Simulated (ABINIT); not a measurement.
# The band structure of GaAs

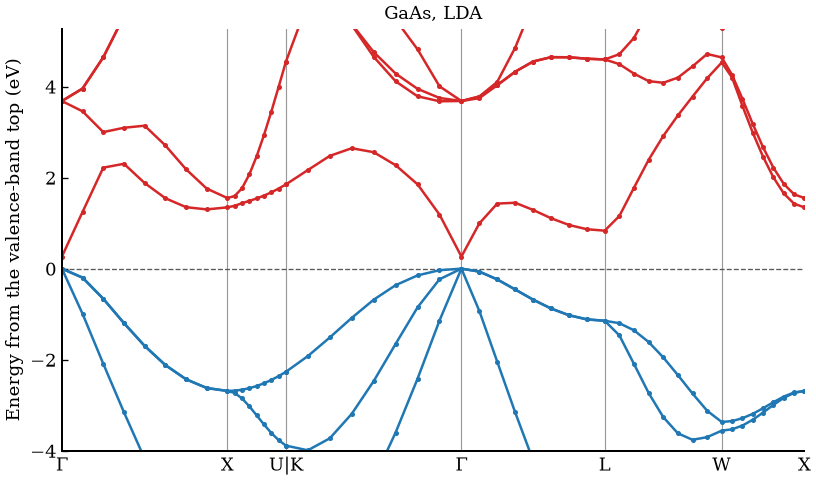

GaAs (space group F4̄3m, No. 216), a = 5.654 Å. The bands below were taken from an LDA calculation by ABINIT (a plane-wave cutoff of 1225 eV). Dots are the computed points. Zero is the top of the valence band.

Both band edges lie at Γ on this path. The gap is 0.27 eV and direct on this path, to within 0.01 eV. LDA as a rule gives too small a gap, so the measured one is probably larger. The run leaves out spin–orbit coupling, which splits some of these bands by up to a few tenths of an eV.

| point | highest filled (eV) | lowest empty (eV) | difference (eV) |
| --- | --- | --- | --- |
| Γ | 0.00 | 0.27 | 0.27 |
| X | −2.69 | 1.35 | 4.03 |
| U | −2.27 | 1.85 | 4.12 |
| K | −2.27 | 1.85 | 4.12 |
| L | −1.15 | 0.83 | 1.98 |
| W | −3.37 | 4.53 | 7.90 |

Wall times in the study that this comes from, which may hold more runs than are used here (ABINIT, LDA, GaAs, 2 atoms, cutoff 45 Ha), all on 4 MPI ranks of Arm Neoverse V1, shared host:

| run | k-mesh | wall time |
| --- | --- | --- |
| SCF | 6×6×6 | 25 s |
| bands | – | 28 s |

Each time is that of one step. Some steps read the files of earlier runs, which need not all be listed here.
